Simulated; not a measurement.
# Energy of LiNbO3 along a strain of the cell

System: LiNbO3 (10 atoms in the cell).
Method: DFT LDA, scalar-relativistic, plane waves, PAW, PAW set soft_1, no spin polarisation.

The 5 runs differ only in the geometry, by a strain of the cell at fixed fractional positions. Against run 3, the strain is εxx = −0.2 η, εyy = −0.2 η and εzz = η. The structure derives from an entry of the Crystallography Open Database.

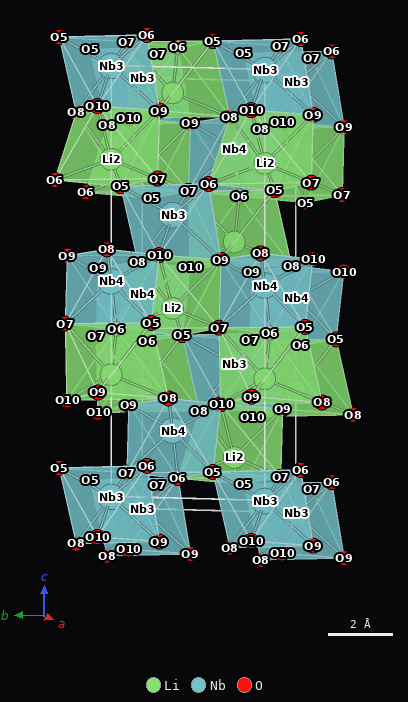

Figure 1. The structure of run 3 (polyhedral view of the cell 3 times as large as that of the calculation, set on its symmetry axes, seen at an oblique angle; polyhedra are completed across the faces of the cell; atoms are numbered from 1 in the order of the input).

**Input of run 3**
```yaml
crystal:
  lattice:
    - [2.5603960363, 1.4782453408, 4.5382166278]
    - [-2.5603960363, 1.4782453408, 4.5382166278]
    - [0.0, -2.9564906815, 4.5382166278]
  atoms:
    - { symbol: Li, position: [0.2820532489, 0.2820532489, 0.2820532489] }
    - { symbol: Li, position: [0.7820532489, 0.7820532489, 0.7820532489] }
    - { symbol: Nb, position: [0.998542538, 0.998542538, 0.998542538] }
    - { symbol: Nb, position: [0.498542538, 0.498542538, 0.498542538] }
    - { symbol: O, position: [0.1062571809, 0.3667678423, 0.71804919] }
    - { symbol: O, position: [0.71804919, 0.1062571809, 0.3667678423] }
    - { symbol: O, position: [0.3667678423, 0.71804919, 0.1062571809] }
    - { symbol: O, position: [0.21804919, 0.8667678423, 0.6062571809] }
    - { symbol: O, position: [0.8667678423, 0.6062571809, 0.21804919] }
    - { symbol: O, position: [0.6062571809, 0.21804919, 0.8667678423] }
basis:
  ecutwfc: 520.0
kpoints:
  mp_grid: { grid: [6, 6, 6] }
hamiltonian:
  xc: lda
  pseudopotentials: { kind: paw, paw: { folder: soft_1 } }
scf:
  occupations: { method: gaussian, width: 0.05 }
output:
  forces: true
  stress: true
  eigenvalues: true
```

Command:
```bash
dft run input.yaml --threads 4 --pin off --max-ram 8192MiB --backend cpu --events-out ev --progress --plain --runs-dir out
```

Run 4 differs from it as follows:
```diff
-    - [2.5603960363, 1.4782453408, 4.5382166278]
-    - [-2.5603960363, 1.4782453408, 4.5382166278]
-    - [0.0, -2.9564906815, 4.5382166278]
+    - [2.546358652, 1.4701408532, 4.6605153621]
+    - [-2.546358652, 1.4701408532, 4.6605153621]
+    - [0.0, -2.9402817063, 4.6605153621]
```

**Results, with one run withheld**

| run | strain parameter η (%) | free energy per atom, from the lowest run given (meV) | pressure (GPa) | gap on the mesh (eV) |
| --- | --- | --- | --- | --- |
| 1 | −5.2067 | 21.29 | 2.13 | 3.49 |
| 2 | −2.6333 | 5.62 | −0.96 | 3.49 |
| 3 | 0.0000 | 0.00 | −3.88 | 3.45 |
| 4 | 2.6942 | ? | ? | ? |
| 5 | 5.4460 | 18.94 | −9.18 | 3.28 |

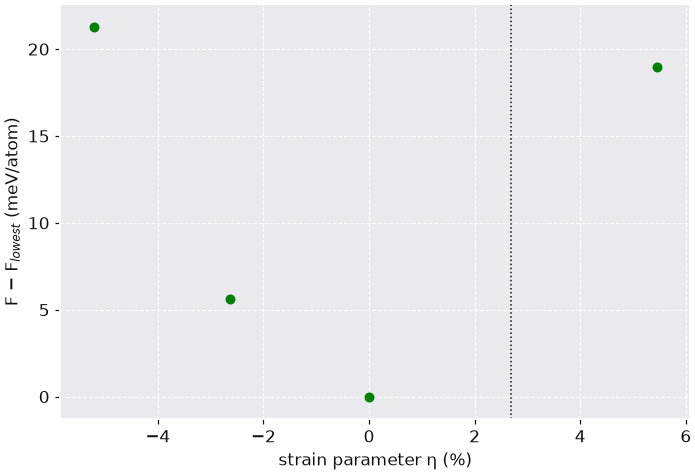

Figure 2. Free energy per atom of the runs given; the dotted line marks run 4.

What should run 4 give?

A quadratic polynomial in the coordinate, fitted to the 4 runs given, misses them by at most 0.20 meV per atom. With x = η + 0.5985, it reads F = 0.34054 − 1.2375 x + 0.71443 x² (meV per atom). At run 4 it gives 4.01 meV per atom, and the run itself gives 4.43. The fit has its minimum at η = 0.2676 %. The gap on the mesh lies between 3.28 eV (run 5) and 3.49 eV (run 2); run 4 has 3.38 eV. These are gaps of this functional on this mesh, which can miss the band edges; they aren't the measured gap.

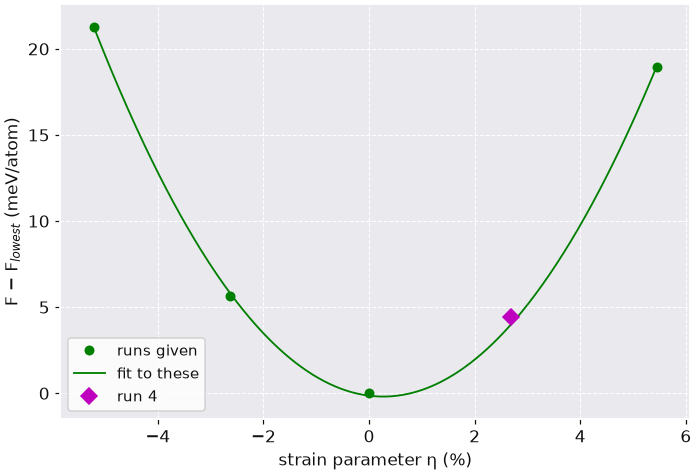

Figure 3. The fit and the withheld run.

**Output, shortened to warnings, some set-up lines, iterations and results (run 4)**
```
Warning: [file] the record states the generating functional pbe (its physics header spells it `PBE`), which answers neither for hamiltonian.xc's functional nor for the lda family's — results may be inconsistent (PPs are generated against a specific XC)
Warning: [file] the record states the generating functional pbe (its physics header spells it `PBE`), which answers neither for hamiltonian.xc's functional nor for the lda family's — results may be inconsistent (PPs are generated against a specific XC)
Warning: [file] the record states the generating functional pbe (its physics header spells it `PBE`), which answers neither for hamiltonian.xc's functional nor for the lda family's — results may be inconsistent (PPs are generated against a specific XC)
Basis set: ecut = 520 eV, 2837 PW (Γ)
Symmetry: 6 space group operations
k-points: 32 of 216 (time reversal used)
Initial density: superposition of atomic densities (chi_scale 0.1, normalization cell, long waves kept (reshape's long-wave potential 0.00 eV rms))
[...]
SCF iter   1: F=—  HF=-12633.176313 eV  |F-HF|=—  |Δ(HF+E_count)|=         —  Δρ=8.67e-2  dr2=8.17e0  ethr=3.10e-3  ⟨swp⟩=6.4  Hψ=5731  notcnv=0
SCF iter   2: F=—  HF=-12631.707559 eV  |F-HF|=—  |Δ(HF+E_count)|=    1.47e0  Δρ=4.52e-2  dr2=9.09e-1  ethr=3.10e-3  ⟨swp⟩=2.4  Hψ=2656  notcnv=0  defer=125
SCF iter   3: F=—  HF=-12631.533302 eV  |F-HF|=—  |Δ(HF+E_count)|=   1.74e-1  Δρ=2.08e-2  dr2=2.50e-1  ethr=1.34e-3  ⟨swp⟩=2.7  Hψ=2163  notcnv=0  defer=125
SCF iter   4: F=—  HF=-12631.488562 eV  |F-HF|=—  |Δ(HF+E_count)|=   4.47e-2  Δρ=7.94e-3  dr2=3.67e-2  ethr=3.68e-4  ⟨swp⟩=2.0  Hψ=1513  notcnv=0  defer=125
SCF iter   5: F=—  HF=-12631.481417 eV  |F-HF|=—  |Δ(HF+E_count)|=   7.14e-3  Δρ=1.33e-3  dr2=1.57e-3  ethr=5.39e-5  ⟨swp⟩=2.5  Hψ=2300  notcnv=0  defer=93
SCF iter   6: F=—  HF=-12631.481153 eV  |F-HF|=—  |Δ(HF+E_count)|=   2.65e-4  Δρ=1.53e-4  dr2=2.39e-5  ethr=2.31e-6  ⟨swp⟩=2.3  Hψ=2350  notcnv=0  defer=93
SCF iter   7: F=—  HF=-12631.481309 eV  |F-HF|=—  |Δ(HF+E_count)|=   1.57e-4  Δρ=2.79e-5  dr2=7.58e-7  ethr=3.52e-8  ⟨swp⟩=2.1  Hψ=2456  notcnv=0  defer=93
SCF iter   8: F=-12631.481309 eV  HF=-12631.481309 eV  |F-HF|=8.95e-10  |Δ(HF+E_count)|=   8.52e-9  Δρ=4.94e-6  dr2=3.14e-8  ethr=1.47e-10  ⟨swp⟩=11.3  Hψ=5922  notcnv=0
SCF 1 converged in 8 iterations: F = -12631.481309 eV  dr2 = 3.14e-8
SCF converged after 8 iterations
Free energy (F): -12631.481309 eV
Harris-Foulkes:  -12631.481309 eV  (|F-HF|=8.95e-10)
Internal energy: -12631.481309 eV  (E = F + TS)
E sigma→0 (E₀):  -12631.481309 eV
Fermi energy:    8.761663 eV
--- Per-component energies (eV) ---
  E_band       = -527.620413
  E_kinetic    = 1783.261121
  E_local      = -4123.348130  (includes V_loc(G=0)·N_el)
  E_nonlocal   = 475.128170
  E_hartree    = 1420.350534
  E_xc         = -769.984385
  E_vxc        = -967.332715  (∫ρ·V_xc dr)
  E_paw        = -6896.968741  (= ΣΔE_a)
  E_vpaw       = -536.029326  (= ΣTr[D̂ρ^β])
  E_aug_tail   = 0.001496  (compensation charges beyond the density's cutoff)
  E_ewald      = -4521.354291
  E_core_change = 1.432916  (= ΣΔE_core)
  E_smearing   = -0.000000  (= −TS)
  E_closure    = 0.000000  (closes the sum)
  Σ components = -12631.481309   (vs F -12631.481309, Δ=0.00e0)
--- Forces (eV/Å), atoms counted from 1 ---
  atom   1  Li     0.00000000     0.00000000     0.01727158
  atom   2  Li     0.00000000     0.00000000     0.01727158
  atom   3  Nb    -0.00000000     0.00000000     0.20296947
  atom   4  Nb     0.00000000     0.00000000     0.20296947
  atom   5  O      0.24043127    -0.24490539    -0.07340582
  atom   6  O      0.09187866     0.33067228    -0.07340582
  atom   7  O     -0.33230992    -0.08576689    -0.07340582
  atom   8  O      0.33230992    -0.08576689    -0.07340582
  atom   9  O     -0.24043127    -0.24490539    -0.07340582
  atom  10  O     -0.09187866     0.33067228    -0.07340582
  max |Σ_I F_I| component: 4.72e-5 eV/Å
--- Stress (GPa, compression-positive) ---
       -5.942368      -0.000000      -0.000000
       -0.000000      -5.942368      -0.000000
       -0.000000      -0.000000      -7.939256
  P = ⅓ Tr σ = -6.6080 GPa (-66.080 kbar)
```

Warnings of the run: the PAW datasets were made with another functional.

Timing: 5 timed runs behind this (LDA single point; inputs of 10 atoms) needed 3.4 to 3.9 s of wall time each (median 3.5 s), on 4 threads of Arm Neoverse V2. The hosts were shared, and the program was a development build.
